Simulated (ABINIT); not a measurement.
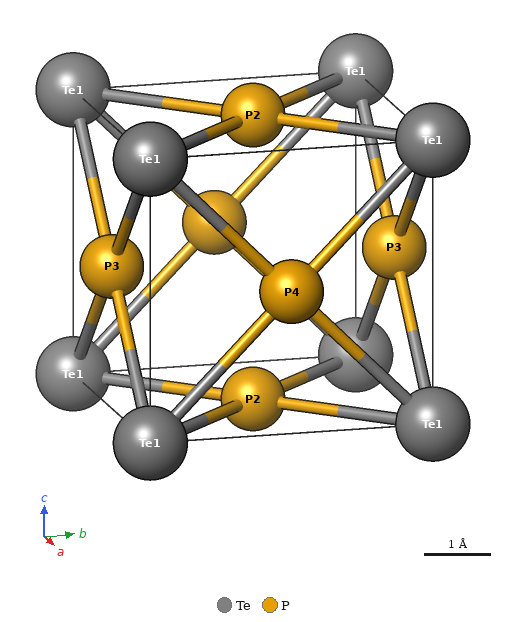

**Figure 1.** The structure as given in the input (ball-and-stick view of the cell of the calculation, seen slightly off an axis; atoms are numbered from 1 in the order of the input). An atom can appear more than once, as a periodic image.

## Positron calculation of TeP3 (part 1 of 2)

System: TeP3 (4 atoms in the cell).
Method: Kohn-Sham DFT of a periodic cell, LDA, JTH PAW LDA v2.0, no spin polarisation (ABINIT 10.8.3).

The structure was made by swapping elements on the sites of another compound; it need not be a known phase. The geometry was changed: volume scaled by 0.92.

The input:
```
# Datasets
ndtset 2

# Pseudopotentials
pp_dirpath "./"
pseudos "Te.LDA_PW-JTH.xml, P.LDA_PW-JTH.xml"

# Structure
acell 3*1.0
rprim
     8.4930228179     0.0000000000     0.0000000000
     0.0000000000     8.4930228179     0.0000000000
     0.0000000000     0.0000000000     8.4930228179
ntypat 2
znucl 52 15
natom 4
typat 1 2 2 2
chkprim 0
chksymtnons 0
tolsym 1.0e-6
xred
            0.0            0.0            0.0
            1/2            1/2            0.0
            1/2            0.0            1/2
            0.0            1/2            1/2

# Plane-wave basis
ecut 20.0
pawecutdg 40.0

# Exchange and correlation
ixc 7

# SCF cycle
nstep 80

# Output
iomode 3
prteig 0
prtebands 0
prtwf 0

# Dataset 1: electrons
kptopt1 1
ngkpt1 4 4 4
nshiftk1 1
shiftk1 0.0 0.0 0.0
nband1 15
occopt1 3
tsmear1 0.00183747
tolvrs1 1.0e-10
prtden1 1

# Dataset 2: positron in the electrons' density
positron2 1
ixcpositron2 1
getden2 1
kptopt2 0
nkpt2 1
kpt2 0.0 0.0 0.0
nband2 1
occopt2 2
occ2 1.0
posocc2 1.0
toldfe2 1.0e-7
nline2 10
nnsclo2 2
optforces2 0
optstress2 0
prtden2 0
```

Machine: 1 thread of AMD EPYC (Zen 5), 32 GiB of memory available, shared host.

Launch command:
```bash
abinit run.abi > log 2>&1
```

Log:
```
.Version 10.8.3 of ABINIT
 DATASET    1 : space group Pm -3 m (#221); Bravais cP (primitive cubic)
================================================================================
 Values of the parameters that define the memory need for DATASET  1.
     intxc =       0    ionmov =       0      iscf =      17    lmnmax =       8
     lnmax =       4     mgfft =      36  mpssoang =       2    mqgrid =    3001
     natom =       4  nloc_mem =       2    nspden =       1   nspinor =       1
    nsppol =       1      nsym =      48    n1xccc =       1    ntypat =       2
    occopt =       3   xclevel =       1
       mpw =        2657          nfft =       46656          nkpt =          10
 PAW method is used; the additional fine FFT grid is defined by:
   mgfftf=        50    nfftf =    125000
================================================================================
================================================================================

 DATASET    2 : space group Pm -3 m (#221); Bravais cP (primitive cubic)
================================================================================
 Values of the parameters that define the memory need for DATASET  2.
     intxc =       0    ionmov =       0      iscf =      17    lmnmax =       8
     lnmax =       4     mgfft =      36  mpssoang =       2    mqgrid =    3001
     natom =       4  nloc_mem =       2    nspden =       1   nspinor =       1
    nsppol =       1      nsym =      48    n1xccc =       1    ntypat =       2
    occopt =       2   xclevel =       1
       mpw =        1301          nfft =       46656          nkpt =           1
 PAW method is used; the additional fine FFT grid is defined by:
   mgfftf=        50    nfftf =    125000
================================================================================
================================================================================

--------------------------------------------------------------------------------
------------- Echo of variables that govern the present computation ------------
--------------------------------------------------------------------------------
 -outvars: echo values of preprocessed input variables --------
            acell      1.0000000000E+00  1.0000000000E+00  1.0000000000E+00 Bohr
              amu      1.27600000E+02  3.09737620E+01
          chkprim           0
      chksymtnons           0
             ecut      2.00000000E+01 Hartree
           getden1          0
           getden2          1
              ixc           7
           jdtset        1    2
           kptopt1          1
           kptopt2          0
         kptrlatt        4    0    0      0    4    0      0    0    4
          kptrlen1     3.39720913E+01
          kptrlen2     3.00000000E+01
            natom           4
            nband1         15
            nband2          1
           ndtset           2
            ngfft          36      36      36
          ngfftdg          50      50      50
             nkpt1         10
             nkpt2          1
            nline1          4
            nline2         10
           nnsclo1          0
           nnsclo2          2
            nstep          80
             nsym          48
           ntypat           2
           occopt1          3
           occopt2          2
        optforces1          2
        optforces2          0
        optstress1          1
        optstress2          0
        pawecutdg      4.00000000E+01 Hartree
         positron1          0
         positron2          1
           prtden1          1
           prtden2          0
        prtebands           0
           prteig           0
            prtwf           0
            rprim      8.4930228179E+00  0.0000000000E+00  0.0000000000E+00
                       0.0000000000E+00  8.4930228179E+00  0.0000000000E+00
                       0.0000000000E+00  0.0000000000E+00  8.4930228179E+00
           shiftk1     0.00000000E+00  0.00000000E+00  0.00000000E+00
           shiftk2     5.00000000E-01  5.00000000E-01  5.00000000E-01
          spgroup         221
           toldfe1     0.00000000E+00 Hartree
           toldfe2     1.00000000E-07 Hartree
           tolsym      1.00000000E-06
           tolvrs1     1.00000000E-10
           tolvrs2     0.00000000E+00
           tsmear1     1.83747000E-03 Hartree
           tsmear2     1.00000000E-02 Hartree
            typat      1  2  2  2
           useylm           1
           xangst      0.0000000000E+00  0.0000000000E+00  0.0000000000E+00
                       2.2471570619E+00  2.2471570619E+00  0.0000000000E+00
                       2.2471570619E+00  0.0000000000E+00  2.2471570619E+00
                       0.0000000000E+00  2.2471570619E+00  2.2471570619E+00
            xcart      0.0000000000E+00  0.0000000000E+00  0.0000000000E+00
                       4.2465114090E+00  4.2465114090E+00  0.0000000000E+00
                       4.2465114090E+00  0.0000000000E+00  4.2465114090E+00
                       0.0000000000E+00  4.2465114090E+00  4.2465114090E+00
             xred      0.0000000000E+00  0.0000000000E+00  0.0000000000E+00
                       5.0000000000E-01  5.0000000000E-01  0.0000000000E+00
                       5.0000000000E-01  0.0000000000E+00  5.0000000000E-01
                       0.0000000000E+00  5.0000000000E-01  5.0000000000E-01
            znucl       52.00000   15.00000

================================================================================

 chkinp: Checking input parameters for consistency, jdtset=   1.

 chkinp: Checking input parameters for consistency, jdtset=   2.

================================================================================
== DATASET  1 ==================================================================

--- !DatasetInfo
iteration_state: {dtset: 1, }
dimensions: {natom: 4, nkpt: 10, mband: 15, nsppol: 1, nspinor: 1, nspden: 1, mpw: 2657, }
cutoff_energies: {ecut:  20.0, pawecutdg:  40.0, }
electrons: {nelect:   2.10000000E+01, charge:   0.00000000E+00, occopt:   3.00000000E+00, tsmear:   1.83747000E-03, }
meta: {optdriver: 0, ionmov: 0, optcell: 0, iscf: 17, paral_kgb: 0, }
...

 Exchange-correlation functional for the present dataset will be:
  LDA: Perdew-Wang 92 LSD fit to Ceperley-Alder data - ixc=7
  J.P.Perdew and Y.Wang, PRB 45, 13244 (1992)

 Real(R)+Recip(G) space primitive vectors, cartesian coordinates (Bohr,Bohr^-1):
 R(1)=  8.4930228  0.0000000  0.0000000  G(1)=  0.1177437  0.0000000  0.0000000
 R(2)=  0.0000000  8.4930228  0.0000000  G(2)=  0.0000000  0.1177437  0.0000000
 R(3)=  0.0000000  0.0000000  8.4930228  G(3)=  0.0000000  0.0000000  0.1177437
 Unit cell volume ucvol=  6.1261394E+02 bohr^3
 Angles (23,13,12)=  9.00000000E+01  9.00000000E+01  9.00000000E+01 degrees

 Coarse grid specifications (used for wave-functions):

 getcut: wavevector=  0.0000  0.0000  0.0000  ngfft=  36  36  36
         ecut(hartree)=     20.000   => boxcut(ratio)=   2.10552

 Fine grid specifications (used for densities):

 getcut: wavevector=  0.0000  0.0000  0.0000  ngfft=  50  50  50
         ecut(hartree)=     40.000   => boxcut(ratio)=   2.06782

--- Pseudopotential description ------------------------------------------------
- pspini: atom type   1  psp file is ./Te.LDA_PW-JTH.xml
 Pseudopotential format is: paw10
 basis_size (lnmax)=  4 (lmn_size=  8), orbitals=   0   0   1   1
 Spheres core radius: rc_sph= 2.31107438
 Shapefunction is SIN type: shapef(r)=[sin(pi*r/rshp)/(pi*r/rshp)]**2
 Radius for shape functions =  2.10488624
 Compensation charge density is not taken into account in XC energy/potential

- pspini: atom type   2  psp file is ./P.LDA_PW-JTH.xml
 Pseudopotential format is: paw10
 basis_size (lnmax)=  4 (lmn_size=  8), orbitals=   0   0   1   1
 Spheres core radius: rc_sph= 1.60765221
 Shapefunction is SIN type: shapef(r)=[sin(pi*r/rshp)/(pi*r/rshp)]**2
 Radius for shape functions =  1.60765221
 Compensation charge density is not taken into account in XC energy/potential

   2.28715342E+03                                ecore*ucvol(ha*bohr**3)
--------------------------------------------------------------------------------

================================================================================

--- !BeginCycle
iteration_state: {dtset: 1, }
solver: {iscf: 17, nstep: 80, nline: 4, wfoptalg: 10, }
tolerances: {tolvrs: 1.00E-10, }
...

     iter   Etot(hartree)      deltaE(h)  residm     nres2
 ETOT  1  -28.346077328268    -2.835E+01 5.655E-02 8.473E-01
 ETOT  2  -28.390466868956    -4.439E-02 2.785E-02 1.026E-01
 ETOT  3  -28.389805338274     6.615E-04 9.954E-04 1.514E-02
 ETOT  4  -28.389735404868     6.993E-05 5.258E-03 5.191E-04
 ETOT  5  -28.389736038729    -6.339E-07 6.047E-04 8.395E-05
 ETOT  6  -28.389735977507     6.122E-08 7.054E-04 1.078E-06
 ETOT  7  -28.389735990799    -1.329E-08 1.234E-04 1.864E-07
 ETOT  8  -28.389735990704     9.481E-11 5.700E-05 1.018E-08
 ETOT  9  -28.389735990704     4.086E-13 5.796E-05 1.378E-09
 ETOT 10  -28.389735990695     9.042E-12 2.953E-05 3.262E-11

 At SCF step   10       nres2   =  3.26E-11 < tolvrs=  1.00E-10 =>converged.

 Cartesian components of stress tensor (hartree/bohr^3)
  sigma(1 1)=  4.78598217E-04  sigma(3 2)=  0.00000000E+00
  sigma(2 2)=  4.78598217E-04  sigma(3 1)=  0.00000000E+00
  sigma(3 3)=  4.78598217E-04  sigma(2 1)=  0.00000000E+00

--- !ResultsGS
iteration_state: {dtset: 1, }
comment   : Summary of ground state results
lattice_vectors:
- [  8.4930228,   0.0000000,   0.0000000, ]
- [  0.0000000,   8.4930228,   0.0000000, ]
- [  0.0000000,   0.0000000,   8.4930228, ]
lattice_lengths: [   8.49302,    8.49302,    8.49302, ]
lattice_angles: [ 90.000,  90.000,  90.000, ] # degrees, (23, 13, 12)
lattice_volume:   6.1261394E+02
convergence: {deltae:  9.042E-12, res2:  3.262E-11, residm:  2.953E-05, diffor: null, }
etotal    :  -2.83897360E+01
entropy   :   0.00000000E+00
fermie    :   6.79185191E-02
cartesian_stress_tensor: # hartree/bohr^3
- [  4.78598217E-04,   0.00000000E+00,   0.00000000E+00, ]
- [  0.00000000E+00,   4.78598217E-04,   0.00000000E+00, ]
- [  0.00000000E+00,   0.00000000E+00,   4.78598217E-04, ]
pressure_GPa:  -1.4081E+01
xred      :
- [  0.0000E+00,   0.0000E+00,   0.0000E+00, Te]
- [  5.0000E-01,   5.0000E-01,   0.0000E+00,  P]
- [  5.0000E-01,   0.0000E+00,   5.0000E-01,  P]
- [  0.0000E+00,   5.0000E-01,   5.0000E-01,  P]
cartesian_forces: # hartree/bohr
- [ -0.00000000E+00,  -0.00000000E+00,  -0.00000000E+00, ]
- [ -0.00000000E+00,  -0.00000000E+00,  -0.00000000E+00, ]
- [ -0.00000000E+00,  -0.00000000E+00,  -0.00000000E+00, ]
- [ -0.00000000E+00,  -0.00000000E+00,  -0.00000000E+00, ]
force_length_stats: {min:   0.00000000E+00, max:   0.00000000E+00, mean:   0.00000000E+00, }
...

 Integrated electronic density in atomic spheres:
 ------------------------------------------------
 Atom  Sphere_radius  Integrated_density
    1        2.31107          2.98600564
    2        1.60765          1.48487768
    3        1.60765          1.48487768
    4        1.60765          1.48487768

================================================================================

 ----iterations are completed or convergence reached----

 Mean square residual over all n,k,spin=   61.720E-08; max=  29.533E-06
 reduced coordinates (array xred) for    4 atoms
       0.000000000000      0.000000000000      0.000000000000
       0.500000000000      0.500000000000      0.000000000000
       0.500000000000      0.000000000000      0.500000000000
       0.000000000000      0.500000000000      0.500000000000
 rms dE/dt=  0.0000E+00; max dE/dt=  0.0000E+00; dE/dt below (all hartree)
    1       0.000000000000      0.000000000000      0.000000000000
    2       0.000000000000      0.000000000000      0.000000000000
    3       0.000000000000      0.000000000000      0.000000000000
    4       0.000000000000      0.000000000000      0.000000000000

 cartesian coordinates (angstrom) at end:
    1      0.00000000000000     0.00000000000000     0.00000000000000
    2      2.24715706193143     2.24715706193143     0.00000000000000
    3      2.24715706193143     0.00000000000000     2.24715706193143
    4      0.00000000000000     2.24715706193143     2.24715706193143

 cartesian forces (hartree/bohr) at end:
    1     -0.00000000000000    -0.00000000000000    -0.00000000000000
    2     -0.00000000000000    -0.00000000000000    -0.00000000000000
    3     -0.00000000000000    -0.00000000000000    -0.00000000000000
    4     -0.00000000000000    -0.00000000000000    -0.00000000000000
 frms,max,avg= 0.0000000E+00 0.0000000E+00   0.000E+00  0.000E+00  0.000E+00 h/b
```

The ABINIT run behind this (4 atoms in its input) needed 6.6 s on one thread of AMD EPYC 9R45 (Zen 5). The machine was shared, so the time is rough.
